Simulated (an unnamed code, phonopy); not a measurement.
## BeS: B_T against temperature, fitted and tested on a withheld row

The database entry behind the starting cell differs from later determinations by our own check (0.1 to 0.3 % short, probably kX units), so it need not match the best structure at ambient conditions.

System: BeS, 1 Be and 1 S in the cell, space group F-43m. Cell as run: a = 3.392, b = 3.392, c = 3.392 Å, angles 60.0, 60.0, 60.0°, 2 atoms. From the study “BeS (F-43m): thermal expansion from first principles”.

Method: DFT LDA, scalar-relativistic, plane waves, PAW (unnamed code).

Phonopy-qha, vinet fit of F(V) at each temperature.

Computed values, one withheld:

| temperature (K) | B_T (GPa) |
| --- | --- |
| 100 | 99.40 |
| 150 | 99.22 |
| 200 | 98.91 |
| 250 | 98.52 |
| 300 | 98.07 |
| 350 | 97.60 |
| 400 | 97.11 |
| 450 | 96.60 |
| 500 | 96.09 |
| 550 | 95.57 |
| 600 | ? |
| 650 | 94.52 |
| 700 | 93.99 |

Q: Fit the rows given and predict the B_T at temperature = 600 K.

**Law.** Once most modes are excited, both the growth of the volume and the vibrations' own part of the curvature go almost in proportion to T, so B_T is close to a straight line. Only rows from 300 K up are used. In symbols, B_T = c0 + c1 τ, τ = T/100 K, with B_T in GPa.

**Fit.** Least squares on 8 rows: the means are 4.875 for τ and 96.1937 for the value; the sums about the means are Sxx = 13.875 and Sxy = -14.2112. So c1 = Sxy/Sxx = -1.0242 and c0 = 96.1937 − c1 × 4.875 = 101.187.

| temperature (K) | τ | computed | fit | computed − fit |
| --- | --- | --- | --- | --- |
| 300 | 3 | 98.07 | 98.114 | -0.044 |
| 350 | 3.5 | 97.60 | 97.602 | -0.002 |
| 400 | 4 | 97.11 | 97.090 | 0.020 |
| 450 | 4.5 | 96.60 | 96.578 | 0.022 |
| 500 | 5 | 96.09 | 96.066 | 0.024 |
| 550 | 5.5 | 95.57 | 95.554 | 0.016 |
| 650 | 6.5 | 94.52 | 94.530 | -0.010 |
| 700 | 7 | 93.99 | 94.018 | -0.028 |

The modulus falls by 1.02 GPa for each 100 K, 1 % of its value at 300 K.

**Prediction.** At temperature = 600 K, τ = 6, so the law predicts 95.042 GPa. The computed value is 95.05 GPa, 0.008 above the prediction (under 0.1 % of it). The row lies between fitted rows, so this is an interpolation. The miss is smaller than the rms residual of the fit, 0.024.

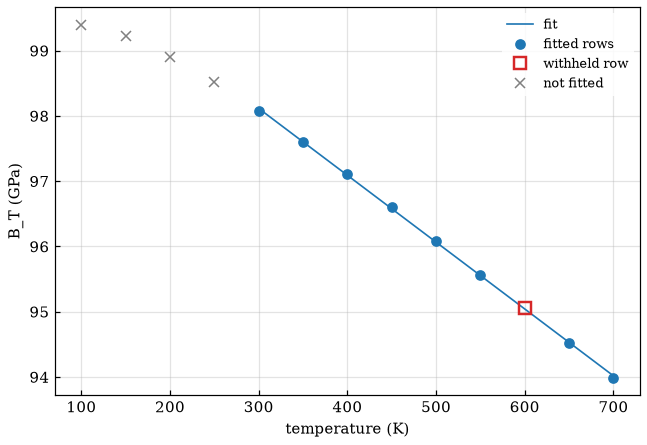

The rows, the fitted law and the withheld row.

Measured cost of this study's runs, whether or not they are used above (unnamed code, LDA, BeS, 2 atoms), all on 4 threads of Arm Neoverse V2, shared host:

| run | k-mesh | cutoff | q-mesh | runs | wall time |
| --- | --- | --- | --- | --- | --- |
| SCF | 6×6×6 | 420 eV | – | 1 | 0.71 s |
| cell relaxation | 8×8×8 | 420 eV | – | 2 | 0.57 to 1.2 s each |
| DFPT phonons and thermal expansion | 8×8×8 | 487.2 eV | 2×2×2 | 1 | 31 s |

[Hosts, paths, dates, database ids (printed as entryN), source tags and the programs' standing remarks are cut or masked in the printed files.]

[A step with changed settings may run another functional than the one named; its input shows which.]

[Pressures of single members of a volume series are the stress at the run's cutoff; with an incomplete basis they can lie off −dE/dV of the same runs, and they are not shown converged.]
